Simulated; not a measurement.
# Vibrational spectrum of crystalline CaS

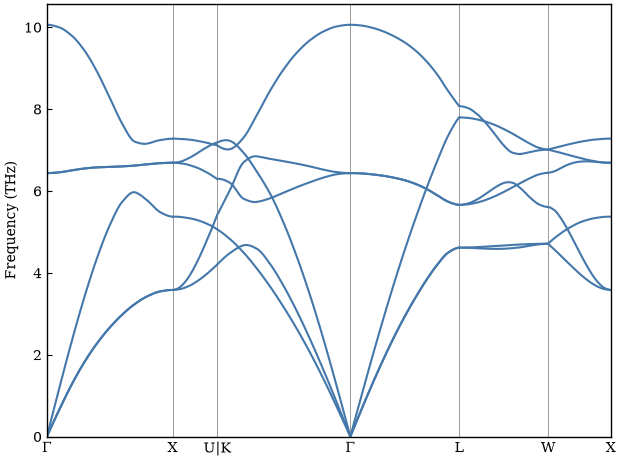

Oldhamite (CaS) in the cubic space group Fm3̄m, a = 5.712 Å. The plot shows phonons computed with PBE from force constants that density-functional perturbation theory gave on 4 × 4 × 4 wavevectors (a plane-wave cutoff of 420 eV and 8 × 8 × 8 k-points), at the computed lattice constants.

With two atoms in the primitive cell there are six branches, three of them acoustic. On the lines shown the spectrum ends at 10.06 THz, at Γ. The slopes of the acoustic branches next to Γ give speeds of sound towards X of 3.8 km/s for the two transverse waves and 6.9 km/s for the longitudinal one. Close to Γ the long-range electric field of the longitudinal optical vibrations matters: towards X the highest mode starts at 10.06 THz, while without that field no zone-centre mode would lie above 6.44 THz.

```
point                   frequencies (THz)
    Γ         0.00 (3×), 6.44 (2×), 10.06
    X    3.58 (2×), 5.37, 6.69 (2×), 7.28
 U, K  4.20, 5.07, 5.41, 6.30, 7.12, 7.18
    L    4.62 (2×), 5.66 (2×), 7.80, 8.07
    W    4.71 (2×), 5.61, 6.45, 7.01 (2×)
```

The run (DFPT phonons, PBE, CaS, 2 atoms, k-mesh 8×8×8, cutoff 420 eV, q-mesh 4×4×4) took 65 s on 4 threads of Arm Neoverse V1, shared host.
